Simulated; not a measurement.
**Run report: HfB₂, geometry relaxation**

The run: geometry relaxation of HfB₂ (P6/mmm, 3 atoms in the cell). Method and program: DFT, PBE, PAW with the program's default frozen-core files, scalar-relativistic, no spin polarisation.

The structure derives from an entry of the Crystallography Open Database. It belongs to a series of runs on one base structure; here: cell and atoms relaxed, PAW files. Figures and captions count atoms from 1; the log counts them from 0 in places.

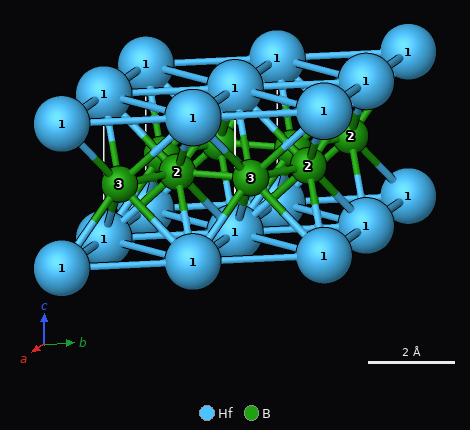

Figure 1. The starting structure (ball-and-stick view of the cell of the calculation, repeated 2 × 2 × 1, seen slightly off an axis; atoms are numbered from 1 in the order of the input).

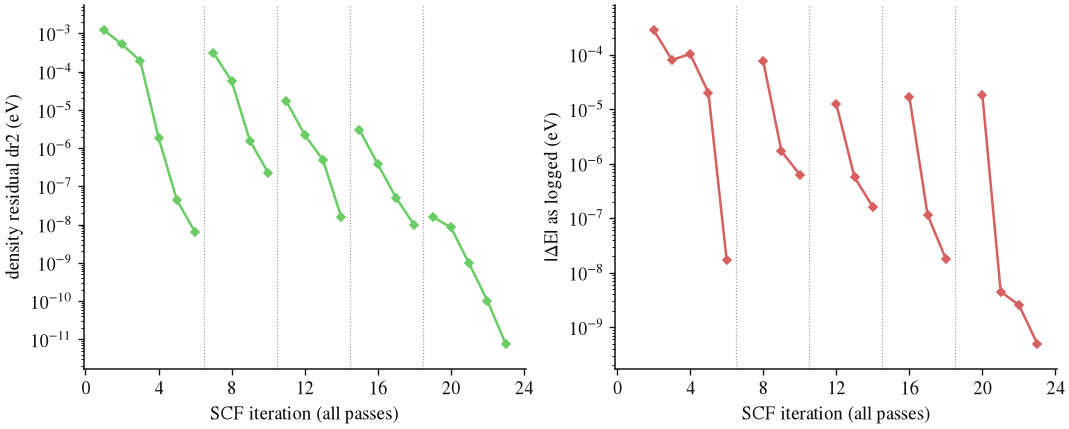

Figure 2. Convergence of the self-consistent field: density residual dr2 and size of the energy change against the SCF iteration. The dotted lines part the SCF passes of the relaxation: geometry steps, rejected trials and re-solves on a re-selected basis. The 5 passes take 4 to 6 iterations each, 23 in all.

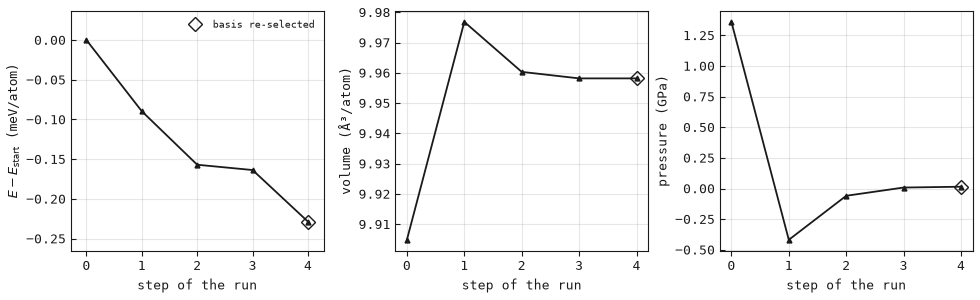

Figure 3. Progress of the relaxation, step by step (the first geometry is step 0 here and step 1 in the log). The energy falls by 0.2 meV per atom in 3 geometry steps. All forces vanish by symmetry, so only the cell relaxes. Pressure: 1.36 GPa at the start and 0.01 GPa at the end. The atoms keep their places relative to the cell (all moves are under 0.005 Å). A last SCF at the same geometry on a re-selected plane-wave basis shifts the energy by −0.1 meV per atom.

The input and output of the run follow.

Input
```yaml
crystal:
  lattice:
    - [3.14, 0.0, 0.0]
    - [-1.57, 2.7193197679, 0.0]
    - [0.0, 0.0, 3.48]
  atoms:
    - { symbol: Hf, position: [0.0, 0.0, 0.0] }
    - { symbol: B, position: [0.3333333333, 0.6666666667, 0.5] }
    - { symbol: B, position: [0.6666666667, 0.3333333333, 0.5] }
kpoints:
  mp_grid: { grid: [13, 13, 10] }
scf:
  occupations: { method: fermi_dirac, width: 0.05 }
hamiltonian:
  xc: pbe
  pseudopotentials: { kind: paw }
output:
  forces: true
  stress: true
relax:
  f_tol: 0.005
  max_steps: 50
  cell: {}
```

Launch command:
```bash
dft run input.yaml --threads 2 --pin off --max-ram 6144MiB --backend cpu --events-out ev --progress --plain --runs-dir out
```

What the program printed
```
Engine: dft, x86_64-unknown-linux-gnu
Pseudopotentials: kind: paw
Pseudopotential: Hf, paw, valence charge 26, recommended cutoff 420 eV (normal), Hf.paw
Pseudopotential: B, paw, valence charge 3, recommended cutoff 420 eV (normal), B.paw
Functional definition: PBE
  parameter kappa = 0.804
  parameter beta = 0.06672455060314922
  exchange = pbe_x(kappa = kappa, mu = beta*pi^2/3)
  correlation = pbe_c(beta = beta)
Crystal: 3 atoms, lattice volume = 29.715 Å³
Basis set: ecut = 420 eV, 563 PW (Γ), exchange–correlation on 48×48×48 points (8 copies of the dense FFT grid, shifted against one another)
Bands: 20, of which v1, the nominal top of the filled ones, is band 16 counted from 1 (15 counted from 0)
Symmetry: 24 space group operations
Space group: P6/mmm (ITA 191), of the structure as read, at distance tolerance 3.1e-5 Å
k-points: 126 of 1690
Non-local potential: Hf, projectors of the file, l = 0: 3, l = 1: 2, l = 2: 2, l = 3: 3
Non-local potential: B, projectors of the file, l = 0: 2, l = 1: 2, l = 2: 1
PAW form: soft (Blöchl's): semilocal exchange-correlation on the pseudo side does not see the compensation charge
PAW one-centre angular grid: Hf, 590 points (default); XC on 64 Gauss nodes
PAW one-centre angular grid: B, 110 points (default); XC on 64 Gauss nodes
Initial density: superposition of atomic densities (neutral atoms: chi_scale 0, normalization atom), corrected by the library's trained network
Initial wavefunctions: pseudopotential atomic-orbital guess
Functional: x = pbe(κ = 0.804, μ = 0.2195149727645171), c = pbe(β = 0.06672455060314922)
SCF iter   1: F=—  HF=-16036.216296 eV  |F-HF|=—  |Δ(HF+E_count)|=         —  Δρ=1.70e-3  dr2=1.23e-3  ethr=1.77e-3  ⟨swp⟩=4.0  Hψ=9776  notcnv=0
preconditioner: auto → none  [metal: Δε(μ)=0.062 eV  Ē_g=17.456 eV  σ=0.050 eV  W_gap=0.28  n_scr=8 (ndim 8)  ℏωp=37.3 eV  f_vac=0.000  D(μ)=0.30/eV (n_scr^D=0)  sad-step TF]
SCF iter   2: F=—  HF=-16036.216013 eV  |F-HF|=—  |Δ(HF+E_count)|=   2.83e-4  Δρ=9.93e-4  dr2=5.13e-4  ethr=3.83e-6  ⟨swp⟩=2.1  Hψ=4467  notcnv=0
SCF iter   3: F=—  HF=-16036.215933 eV  |F-HF|=—  |Δ(HF+E_count)|=   7.97e-5  Δρ=6.21e-4  dr2=1.91e-4  ethr=1.60e-6  ⟨swp⟩=2.0  Hψ=4201  notcnv=0
SCF iter   4: F=—  HF=-16036.215831 eV  |F-HF|=—  |Δ(HF+E_count)|=   1.02e-4  Δρ=7.07e-5  dr2=1.88e-6  ethr=5.96e-7  ⟨swp⟩=2.0  Hψ=4535  notcnv=0
SCF iter   5: F=—  HF=-16036.215851 eV  |F-HF|=—  |Δ(HF+E_count)|=   2.00e-5  Δρ=1.67e-5  dr2=4.38e-8  ethr=5.89e-9  ⟨swp⟩=2.0  Hψ=4047  notcnv=0
SCF iter   6: F=-16036.215851 eV  HF=-16036.215851 eV  |F-HF|=4.96e-9  |Δ(HF+E_count)|=   1.68e-8  Δρ=4.19e-6  dr2=6.38e-9  ethr=1.37e-10  ⟨swp⟩=2.6  Hψ=9474  notcnv=0
SCF 1 converged in 6 iterations: F = -16036.215851 eV  dr2 = 6.38e-9
  greatest PAW one-centre occupation: 0.998 electrons in one spin orbital (limit 2), on the Hf atom at site 0 (counted from 0), in its partial waves of l = 0
relax step   1: F+E_penalty+E_count = -16036.21585076 eV  Δ(F+E_penalty+E_count) = +0.000e0 eV  max|allowed force component| = 1.480e-16 eV/Å  Δτ_max = 0.0000 Å  P = +1.360 GPa  Ω = 29.715 Å³  (6 SCF iters, dr2 threshold 1.00e-7 eV, accepted)
Crystal: 3 atoms, lattice volume = 29.930 Å³
Initial density: handed on by an earlier stage of this run
Initial wavefunctions: those handed on with the density
iter 1 solved again at ethr=9.18e-7 eV; its pass at ethr=3.10e-3 eV (dr2=2.94e-4 eV) is discarded
SCF iter   1: F=—  HF=-16036.216196 eV  |F-HF|=—  |Δ(HF+E_count)|=         —  Δρ=7.67e-4  dr2=3.10e-4  ethr=9.18e-7  ⟨swp⟩=2.0  Hψ=13680  notcnv=0
preconditioner: auto → none  [metal: Δε(μ)=0.063 eV  Ē_g=17.450 eV  σ=0.050 eV  W_gap=0.29  n_scr=8 (ndim 8)  ℏωp=37.2 eV  f_vac=0.000  D(μ)=0.29/eV (n_scr^D=0)]
SCF iter   2: F=—  HF=-16036.216121 eV  |F-HF|=—  |Δ(HF+E_count)|=   7.51e-5  Δρ=3.12e-4  dr2=5.66e-5  ethr=9.18e-7  ⟨swp⟩=2.1  Hψ=4292  notcnv=0
SCF iter   3: F=—  HF=-16036.216120 eV  |F-HF|=—  |Δ(HF+E_count)|=   1.68e-6  Δρ=1.06e-4  dr2=1.56e-6  ethr=1.77e-7  ⟨swp⟩=2.0  Hψ=4066  notcnv=0
SCF iter   4: F=-16036.216120 eV  HF=-16036.216120 eV  |F-HF|=1.52e-7  |Δ(HF+E_count)|=   6.28e-7  Δρ=3.65e-5  dr2=2.27e-7  ethr=9.37e-10  ⟨swp⟩=4.2  Hψ=9159  notcnv=0
SCF 2 converged in 4 iterations: F = -16036.216120 eV  dr2 = 2.27e-7
relax step   2: F+E_penalty+E_count = -16036.21612007 eV  Δ(F+E_penalty+E_count) = -2.693e-4 eV  max|allowed force component| = 1.665e-16 eV/Å  Δτ_max = 0.0000 Å  P = -0.419 GPa  Ω = 29.930 Å³  energy of the carried Pulay correction = -2.513e-4 eV  (4 SCF iters, dr2 threshold 3.00e-7 eV, accepted)
Crystal: 3 atoms, lattice volume = 29.881 Å³
iter 1 solved again at ethr=3.99e-8 eV; its pass at ethr=3.10e-3 eV (dr2=1.28e-5 eV) is discarded
SCF iter   1: F=—  HF=-16036.216310 eV  |F-HF|=—  |Δ(HF+E_count)|=         —  Δρ=2.46e-4  dr2=1.66e-5  ethr=3.99e-8  ⟨swp⟩=2.4  Hψ=13829  notcnv=0
preconditioner: auto → none  [metal: Δε(μ)=0.064 eV  Ē_g=17.444 eV  σ=0.050 eV  W_gap=0.29  n_scr=8 (ndim 8)  ℏωp=37.2 eV  f_vac=0.000  D(μ)=0.30/eV (n_scr^D=0)]
SCF iter   2: F=—  HF=-16036.216323 eV  |F-HF|=—  |Δ(HF+E_count)|=   1.24e-5  Δρ=1.01e-4  dr2=2.23e-6  ethr=3.99e-8  ⟨swp⟩=2.0  Hψ=4474  notcnv=0
SCF iter   3: F=—  HF=-16036.216322 eV  |F-HF|=—  |Δ(HF+E_count)|=   5.58e-7  Δρ=4.72e-5  dr2=4.87e-7  ethr=9.37e-10  ⟨swp⟩=4.8  Hψ=9576  notcnv=0
SCF iter   4: F=-16036.216322 eV  HF=-16036.216322 eV  |F-HF|=8.80e-10  |Δ(HF+E_count)|=   1.62e-7  Δρ=1.29e-5  dr2=1.58e-8  ethr=9.37e-10  ⟨swp⟩=4.1  Hψ=9040  notcnv=0
SCF 3 converged in 4 iterations: F = -16036.216322 eV  dr2 = 1.58e-8
relax step   3: F+E_penalty+E_count = -16036.21632194 eV  Δ(F+E_penalty+E_count) = -2.019e-4 eV  max|allowed force component| = 2.961e-16 eV/Å  Δτ_max = 0.0000 Å  P = -0.059 GPa  Ω = 29.881 Å³  energy of the carried Pulay correction = -1.984e-4 eV  (4 SCF iters, dr2 threshold 3.00e-7 eV, accepted)
Crystal: 3 atoms, lattice volume = 29.875 Å³
iter 1 solved again at ethr=8.41e-9 eV; its pass at ethr=3.10e-3 eV (dr2=2.69e-6 eV) is discarded
SCF iter   1: F=—  HF=-16036.216325 eV  |F-HF|=—  |Δ(HF+E_count)|=         —  Δρ=8.86e-5  dr2=2.98e-6  ethr=8.41e-9  ⟨swp⟩=2.0  Hψ=13608  notcnv=0
preconditioner: auto → none  [metal: Δε(μ)=0.065 eV  Ē_g=17.446 eV  σ=0.050 eV  W_gap=0.29  n_scr=8 (ndim 8)  ℏωp=37.2 eV  f_vac=0.000  D(μ)=0.30/eV (n_scr^D=0)]
SCF iter   2: F=—  HF=-16036.216342 eV  |F-HF|=—  |Δ(HF+E_count)|=   1.68e-5  Δρ=3.06e-5  dr2=3.81e-7  ethr=8.41e-9  ⟨swp⟩=2.0  Hψ=3405  notcnv=0
SCF iter   3: F=—  HF=-16036.216342 eV  |F-HF|=—  |Δ(HF+E_count)|=   1.14e-7  Δρ=1.40e-5  dr2=5.04e-8  ethr=1.19e-9  ⟨swp⟩=2.0  Hψ=4398  notcnv=0
SCF iter   4: F=-16036.216342 eV  HF=-16036.216342 eV  |F-HF|=5.52e-9  |Δ(HF+E_count)|=   1.79e-8  Δρ=6.27e-6  dr2=9.69e-9  ethr=1.52e-10  ⟨swp⟩=4.0  Hψ=8924  notcnv=0
SCF 4 converged in 4 iterations: F = -16036.216342 eV  dr2 = 9.69e-9
relax step   4: F+E_penalty+E_count = -16036.21634157 eV  Δ(F+E_penalty+E_count) = -1.962e-5 eV  max|allowed force component| = 1.110e-16 eV/Å  Δτ_max = 0.0000 Å  P = +0.008 GPa  Ω = 29.875 Å³  energy of the carried Pulay correction = -1.893e-4 eV  (4 SCF iters, dr2 threshold 4.85e-8 eV, accepted)
Initial wavefunctions: pseudopotential atomic-orbital guess (no wavefunctions were taken with the density)
iter 1 solved again at ethr=5.59e-9 eV; its pass at ethr=3.10e-3 eV (dr2=1.79e-6 eV) is discarded
SCF iter   1: F=—  HF=-16036.216519 eV  |F-HF|=—  |Δ(HF+E_count)|=         —  Δρ=1.43e-5  dr2=1.59e-8  ethr=5.59e-9  ⟨swp⟩=3.7  Hψ=17883  notcnv=0
preconditioner: auto → none  [metal: Δε(μ)=0.065 eV  Ē_g=17.447 eV  σ=0.050 eV  W_gap=0.29  n_scr=8 (ndim 8)  ℏωp=37.2 eV  f_vac=0.000  D(μ)=0.30/eV (n_scr^D=0)]
SCF iter   2: F=—  HF=-16036.216537 eV  |F-HF|=—  |Δ(HF+E_count)|=   1.78e-5  Δρ=8.24e-6  dr2=8.54e-9  ethr=4.96e-11  ⟨swp⟩=2.1  Hψ=4564  notcnv=0
SCF iter   3: F=—  HF=-16036.216537 eV  |F-HF|=—  |Δ(HF+E_count)|=   4.49e-9  Δρ=4.06e-6  dr2=9.64e-10  ethr=2.67e-11  ⟨swp⟩=2.0  Hψ=4429  notcnv=0
SCF iter   4: F=—  HF=-16036.216537 eV  |F-HF|=—  |Δ(HF+E_count)|=   2.56e-9  Δρ=1.65e-6  dr2=1.03e-10  ethr=3.01e-12  ⟨swp⟩=2.0  Hψ=3450  notcnv=0
SCF iter   5: F=-16036.216537 eV  HF=-16036.216537 eV  |F-HF|=3.46e-11  |Δ(HF+E_count)|=  5.00e-10  Δρ=4.20e-7  dr2=7.75e-12  ethr=1.00e-12  ⟨swp⟩=5.6  Hψ=11610  notcnv=0
SCF 5 converged in 5 iterations: F = -16036.216537 eV  dr2 = 7.75e-12
relax step   5: F+E_penalty+E_count = -16036.21653724 eV  Δ(F+E_penalty+E_count) = -1.957e-4 eV  max|allowed force component| = 6.785e-17 eV/Å  Δτ_max = 0.0000 Å  P = +0.015 GPa  Ω = 29.875 Å³  stress off target by 1.67e-2 GPa  SCF on the basis re-selected at this cell (its energy is not comparable with the rows above)  (5 SCF iters)
basis re-selected at this cell: Δ(F+E_penalty+E_count) = -1.957e-4 eV, ΔP = +0.007 GPa vs the last step (what re-selecting the basis moved, of the pressure what is left beyond the Pulay correction that the steps carried, after the strain that the cell walked since its last selection, with what the two solves' SCF thresholds leave and, on support functions, any second-order correction that the steps lacked; it is no measure of the basis error at this ecutwfc). This SCF's stress stands 1.67e-2 GPa from its target on what of the cell is left free (relax.cell.stress_tol is 5.00e-2 GPa) and its largest allowed force component is 6.78e-17 eV/Å (relax.f_tol is 5.00e-3 eV/Å): within both
SCF converged after 5 iterations
Free energy (F): -16036.216537 eV
Harris-Foulkes:  -16036.216537 eV  (|F-HF|=3.46e-11)
Internal energy: -16036.214087 eV  (E = F + TS)
E sigma→0 (E₀):  -16036.215312 eV
Entropy (-TS):   -0.002451 eV (-0.817 meV/atom)
Fermi energy:    20.540665 eV
--- Per-component energies (eV) ---
  E_band       = 124.727767
  E_kinetic    = 525.438006
  E_local      = -5290.432475  (includes V_loc(G=0)·N_el)
  E_nonlocal   = -1221.885359
  E_hartree    = 2520.582844
  E_xc         = -366.855324
  E_vxc        = -346.095297  (∫ρ·V_xc dr)
  E_paw        = -7085.341953  (= ΣΔE_a)
  E_vpaw       = 1416.537232  (= ΣTr[D̂ρ^β])
  E_aug_tail   = -0.000007  (compensation charges beyond the density's cutoff)
  E_ewald      = -5117.719818
  E_smearing   = -0.002451  (= −TS)
  E_closure    = 0.000000  (closes the sum)
  Σ components = -16036.216537   (vs F -16036.216537, Δ=0.00e0)
--- Forces (eV/Å), atoms counted from 1 ---
  atom   1  Hf    -0.00000000    -0.00000000     0.00000000
  atom   2  B      0.00000000     0.00000000    -0.00000000
  atom   3  B     -0.00000000    -0.00000000     0.00000000
  max |Σ_I F_I| component: 1.85e-17 eV/Å
--- Stress (GPa, compression-positive) ---
        0.016653       0.000000      -0.000000
       -0.000000       0.016653      -0.000000
       -0.000000      -0.000000       0.010226
  P = ⅓ Tr σ = 0.0145 GPa (0.145 kbar)
--- Relaxed structure (4 steps of the walk, 4 accepted, 1 SCFs on fresh bases) ---
  F+E_penalty+E_count = -16036.21653724 eV   max|allowed force component| = 6.785e-17 eV/Å   (the final SCF, on the basis selected at the relaxed cell)
  cell:  # Å, volume = 29.8745 Å³
    - [3.1451078223949454, 0.0, 0.0]
    - [-1.5725539111974727, 2.723743271835179, 0.0]
    - [0.0, 0.0, 3.4873792404594557]
  atoms:
    - { symbol: Hf, position: [-3.6375624636076077e-35, -6.295463110142298e-35, 0.0] }
    - { symbol: B, position: [0.33333333333333326, 0.6666666666666665, 0.49999999999999994] }
    - { symbol: B, position: [0.6666666666666665, 0.33333333333333326, 0.49999999999999994] }
```

Trajectory as extended XYZ (Å, eV, eV/Å), 5 frames, from step=1 to step=5
```
3
Lattice="3.1400 0.0000 0.0000 -1.5700 2.7193 0.0000 0.0000 0.0000 3.4800" Properties=species:S:1:pos:R:3:forces:R:3 step=1 energy=-16036.21585 pressure_GPa=1.36
Hf    0.0000    0.0000    0.0000    0.0000   0.0000   0.0000
B     0.0000    1.8129    1.7400    0.0000   0.0000   0.0000
B     1.5700    0.9064    1.7400    0.0000   0.0000   0.0000
3
Lattice="3.1449 0.0000 0.0000 -1.5725 2.7236 0.0000 0.0000 0.0000 3.4943" Properties=species:S:1:pos:R:3:forces:R:3 step=2 energy=-16036.21612 pressure_GPa=-0.42
Hf    0.0000    0.0000    0.0000    0.0000   0.0000   0.0000
B     0.0000    1.8157    1.7471    0.0000   0.0000   0.0000
B     1.5725    0.9079    1.7471    0.0000   0.0000   0.0000
3
Lattice="3.1460 0.0000 0.0000 -1.5730 2.7245 0.0000 0.0000 0.0000 3.4861" Properties=species:S:1:pos:R:3:forces:R:3 step=3 energy=-16036.21632 pressure_GPa=-0.06
Hf    0.0000    0.0000    0.0000    0.0000   0.0000   0.0000
B     0.0000    1.8164    1.7430    0.0000   0.0000   0.0000
B     1.5730    0.9082    1.7430    0.0000   0.0000   0.0000
3
Lattice="3.1451 0.0000 0.0000 -1.5726 2.7237 0.0000 0.0000 0.0000 3.4874" Properties=species:S:1:pos:R:3:forces:R:3 step=4 energy=-16036.21634 pressure_GPa=0.01
Hf    0.0000    0.0000    0.0000    0.0000   0.0000   0.0000
B     0.0000    1.8158    1.7437    0.0000   0.0000   0.0000
B     1.5726    0.9079    1.7437    0.0000   0.0000   0.0000
3
Lattice="3.1451 0.0000 0.0000 -1.5726 2.7237 0.0000 0.0000 0.0000 3.4874" Properties=species:S:1:pos:R:3:forces:R:3 step=5 energy=-16036.21654 pressure_GPa=0.01
Hf    0.0000    0.0000    0.0000    0.0000   0.0000   0.0000
B     0.0000    1.8158    1.7437    0.0000   0.0000   0.0000
B     1.5726    0.9079    1.7437    0.0000   0.0000   0.0000
```

Results in brief

| quantity | value |
| --- | --- |
| outcome | converged |
| space group (tolerance 0.01 Å) | P6/mmm (191) |
| electrons treated | 32 |
| free energy | −16036.2165 eV |
| Fermi energy | 20.541 eV |
| pressure | 0.01 GPa |
| final volume | 29.87 Å³ |
| largest force (length of the vector) at the end | under 0.001 eV/Å |
| final cell | a = 3.145 Å, b = 3.145 Å, c = 3.487 Å, α = 90.00°, β = 90.00°, γ = 120.00° |
| hardware | 2 threads of Intel Xeon (Granite Rapids), 64 GiB of memory available, shared host |
| wall time | 4.4 s (CPU time 8 s) |
| peak memory | 0.42 GiB |

Notes

Spin–orbit coupling is left out, which matters for Hf.
